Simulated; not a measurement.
# Single-point calculation, with input and output: SbH

The run: single-point calculation of SbH (4 atoms in the cell). Method and program: DFT PBE, scalar-relativistic, plane waves, PAW, no spin polarisation.

The structure derives from a Materials Project entry. It belongs to a series of runs on one base structure; here: 2 H put on empty site 1 of 1 host cells, relaxed. Figures and captions count atoms from 1; the log counts them from 0 in places.

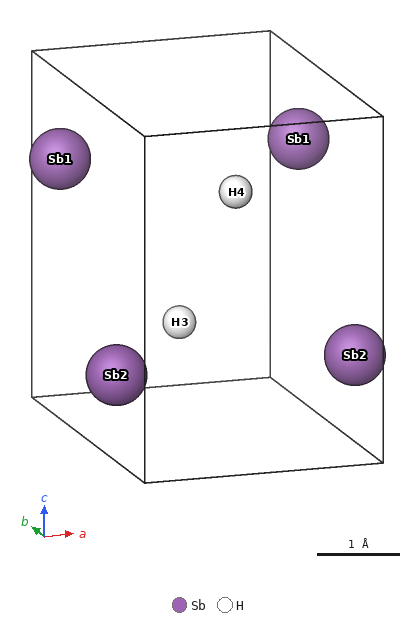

Fig. 1: The input geometry (ball-and-stick view of the cell of the calculation, seen slightly off an axis; atoms are numbered from 1 in the order of the input). An atom can appear more than once, as a periodic image.

**Summary**

```csv
quantity,value
outcome,converged
space group (tolerance 0.01 Å),P4/mmm (123)
electrons treated,32
free energy,−12997.6851 eV
Fermi energy,10.742 eV
gap on the k-point mesh,none (metallic)
pressure,0.30 GPa
largest force (length of the vector),0.004 eV/Å
hardware,"2 threads of Intel Xeon (Sapphire Rapids), 16 GiB of memory available, shared host"
wall time,0.74 s (CPU time 1.3 s)
peak memory,0.4 GiB
```

**Input file**
```yaml
crystal:
  lattice:
    - [3.0919561624, 0.0, 0.0139139096]
    - [0.0, 4.4030396249, 0.0]
    - [-0.0189023859, 0.0, 4.4081143217]
  atoms:
    - { symbol: Sb, position: [0.9999695226, 0.75, 0.7502026343] }
    - { symbol: Sb, position: [3.04774e-05, 0.25, 0.2497973657] }
    - { symbol: H, position: [0.5, 0.75, 0.25] }
    - { symbol: H, position: [0.5, 0.25, 0.75] }
basis:
  ecutwfc: 420
kpoints:
  mp_grid: { grid: [6, 4, 4] }
hamiltonian:
  xc: pbe
scf:
  occupations: { method: gaussian, width: 0.1 }
output:
  forces: true
  stress: true
  eigenvalues: true
```

Run as:
```bash
dft run input.yaml --threads 2 --pin off --max-ram 5120MiB --backend cpu --events-out ev --progress --plain --runs-dir out
```

**Log**
```
Engine: dft, x86_64-unknown-linux-gnu
Pseudopotentials: kind: paw
Pseudopotential: Sb, paw, valence charge 15, recommended cutoff 420 eV (normal), Sb.paw
Pseudopotential: H, paw, valence charge 1, recommended cutoff 420 eV (normal), H.paw
Functional definition: PBE
  parameter kappa = 0.804
  parameter beta = 0.06672455060314922
  exchange = pbe_x(kappa = kappa, mu = beta*pi^2/3)
  correlation = pbe_c(beta = beta)
Crystal: 4 atoms, lattice volume = 60.013 Å³
Basis set: ecut = 420 eV, 1179 PW (Γ), exchange–correlation on 48×60×60 points (8 copies of the dense FFT grid, shifted against one another)
Bands: 20, of which v1, the nominal top of the filled ones, is band 16 counted from 1 (15 counted from 0)
Symmetry: 4 space group operations
Space group: P21/m (ITA 11), of the structure as read, at distance tolerance 3.9e-5 Å
k-points: 42 of 96
Non-local potential: Sb, projectors of the file, l = 0: 2, l = 1: 2, l = 2: 2, l = 3: 2
Non-local potential: H, projectors of the file, l = 0: 2, l = 1: 1
PAW form: soft (Blöchl's): semilocal exchange-correlation on the pseudo side does not see the compensation charge
PAW one-centre angular grid: Sb, 590 points (default); XC on 64 Gauss nodes
PAW one-centre angular grid: H, 110 points (default); XC on 64 Gauss nodes
Initial density: superposition of atomic densities (neutral atoms: chi_scale 0, normalization atom), corrected by the library's trained network
Initial wavefunctions: pseudopotential atomic-orbital guess
Functional: x = pbe(κ = 0.804, μ = 0.2195149727645171), c = pbe(β = 0.06672455060314922)
SCF iter   1: F=—  HF=-12997.686528 eV  |F-HF|=—  |Δ(HF+E_count)|=         —  Δρ=1.44e-3  dr2=1.51e-3  ethr=1.77e-3  ⟨swp⟩=5.6  Hψ=3934  notcnv=0
preconditioner: auto → Kerker (q_TF=auto, 2.457 Å⁻¹)  [metal: Δε(μ)=0.191 eV  Ē_g=7.983 eV  σ=0.100 eV  W_gap=0.50  n_scr=10 (ndim 8)  ℏωp=16.6 eV  f_vac=0.000  D(μ)=0.99/eV (n_scr^D=4)]
SCF iter   2: F=—  HF=-12997.685188 eV  |F-HF|=—  |Δ(HF+E_count)|=   1.34e-3  Δρ=1.05e-3  dr2=8.30e-4  ethr=4.73e-6  ⟨swp⟩=2.2  Hψ=1740  notcnv=0
SCF iter   3: F=—  HF=-12997.685144 eV  |F-HF|=—  |Δ(HF+E_count)|=   4.38e-5  Δρ=5.10e-4  dr2=7.68e-5  ethr=2.59e-6  ⟨swp⟩=2.0  Hψ=1503  notcnv=0
SCF iter   4: F=—  HF=-12997.685084 eV  |F-HF|=—  |Δ(HF+E_count)|=   6.03e-5  Δρ=3.09e-4  dr2=2.69e-5  ethr=2.40e-7  ⟨swp⟩=3.0  Hψ=1580  notcnv=0
SCF iter   5: F=—  HF=-12997.685083 eV  |F-HF|=—  |Δ(HF+E_count)|=   6.82e-7  Δρ=8.24e-5  dr2=2.90e-6  ethr=8.41e-8  ⟨swp⟩=2.0  Hψ=1504  notcnv=0
SCF iter   6: F=—  HF=-12997.685082 eV  |F-HF|=—  |Δ(HF+E_count)|=   1.69e-6  Δρ=3.39e-5  dr2=4.43e-7  ethr=9.08e-9  ⟨swp⟩=2.0  Hψ=1415  notcnv=0
SCF iter   7: F=-12997.685081 eV  HF=-12997.685081 eV  |F-HF|=4.05e-8  |Δ(HF+E_count)|=   2.66e-7  Δρ=9.87e-6  dr2=3.32e-8  ethr=3.13e-10  ⟨swp⟩=4.7  Hψ=3129  notcnv=0
SCF 1 converged in 7 iterations: F = -12997.685081 eV  dr2 = 3.32e-8
  greatest PAW one-centre occupation: 0.996 electrons in one spin orbital (limit 2), on the Sb atom at site 1 (counted from 0), in its partial waves of l = 2
```

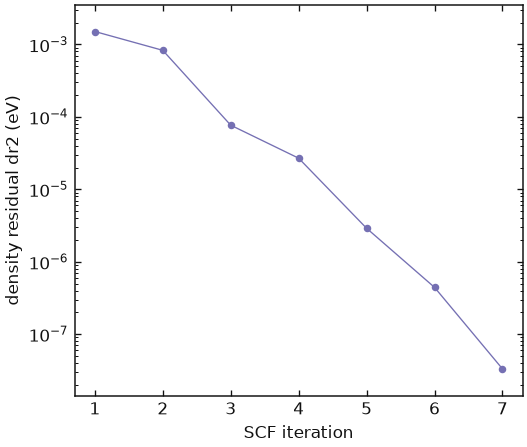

Fig. 2: Convergence of the self-consistent field: density residual dr2 against the SCF iteration. The residual falls at every step.

```
SCF converged after 7 iterations
Free energy (F): -12997.685081 eV
Harris-Foulkes:  -12997.685081 eV  (|F-HF|=4.05e-8)
Internal energy: -12997.680057 eV  (E = F + TS)
E sigma→0 (E₀):  -12997.682569 eV
Entropy (-TS):   -0.005024 eV (-1.256 meV/atom)
Fermi energy:    10.741718 eV
--- Per-component energies (eV) ---
  E_band       = -310.360007
  E_kinetic    = 437.689754
  E_local      = -2996.683166  (includes V_loc(G=0)·N_el)
  E_nonlocal   = 725.913760
  E_hartree    = 1362.446408
  E_xc         = -294.002666
  E_vxc        = -214.722389  (∫ρ·V_xc dr)
  E_paw        = -9150.221391  (= ΣΔE_a)
  E_vpaw       = -987.461542  (= ΣTr[D̂ρ^β])
  E_aug_tail   = -0.001874  (compensation charges beyond the density's cutoff)
  E_ewald      = -3082.820882
  E_smearing   = -0.005024  (= −TS)
  E_closure    = -0.000000  (closes the sum)
  Σ components = -12997.685081   (vs F -12997.685081, Δ=0.00e0)
--- Forces (eV/Å), atoms counted from 1 ---
  atom   1  Sb    -0.00013851    -0.00000000    -0.00429491
  atom   2  Sb     0.00013851     0.00000000     0.00429491
  atom   3  H      0.00000357    -0.00000000    -0.00042436
  atom   4  H     -0.00000357     0.00000000     0.00042436
  max |Σ_I F_I| component: 5.42e-20 eV/Å
--- Stress (GPa, compression-positive) ---
        0.265870       0.000000       0.004086
        0.000000       0.154306      -0.000000
        0.004086      -0.000000       0.465150
  P = ⅓ Tr σ = 0.2951 GPa (2.951 kbar)
--- Band table (eV; the first three rows and the last of 42) ---
  k-point 0: bands = ["-18.8780", "-18.8554", "-18.7988", "-18.7770", "-18.7278", "-18.7273", "-18.6898", "-18.6892", "-18.6800", "-18.6200", "-2.5173", "2.8790", "6.6189", "6.6312", "7.3088", "10.9428", "13.2586", "13.2659", "13.4685", "17.2877"]
  k-point 1: bands = ["-18.8659", "-18.8220", "-18.8099", "-18.7615", "-18.7223", "-18.7221", "-18.6954", "-18.6951", "-18.6928", "-18.6557", "-2.0440", "1.4477", "6.1165", "7.1800", "9.2216", "10.3994", "11.2229", "13.9282", "14.2598", "16.8586"]
  k-point 2: bands = ["-18.8376", "-18.8373", "-18.7405", "-18.7395", "-18.7260", "-18.7256", "-18.7090", "-18.7089", "-18.7088", "-18.7087", "-0.6579", "-0.6482", "7.2176", "7.2236", "8.7693", "8.7809", "13.9104", "13.9182", "15.2025", "15.2110"]
  k-point 41: bands = ["-18.7906", "-18.7906", "-18.7780", "-18.7780", "-18.7315", "-18.7315", "-18.7179", "-18.7179", "-18.6278", "-18.6278", "2.9916", "2.9916", "6.5817", "6.5817", "6.6993", "6.6993", "7.3402", "7.3402", "17.5830", "17.5830"]
```

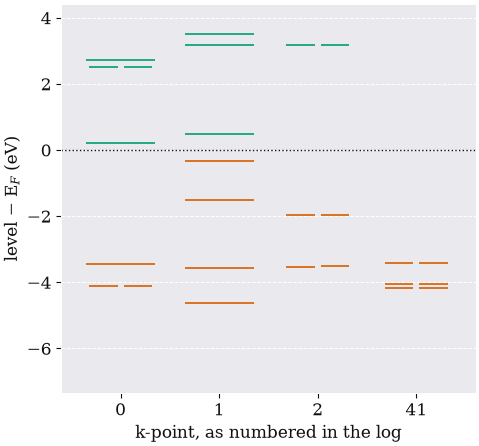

Fig. 3: Kohn–Sham levels near the Fermi level (dotted) at the few k-points that the log prints; levels within 0.02 eV of each other stand side by side. The system is metallic on the full mesh.
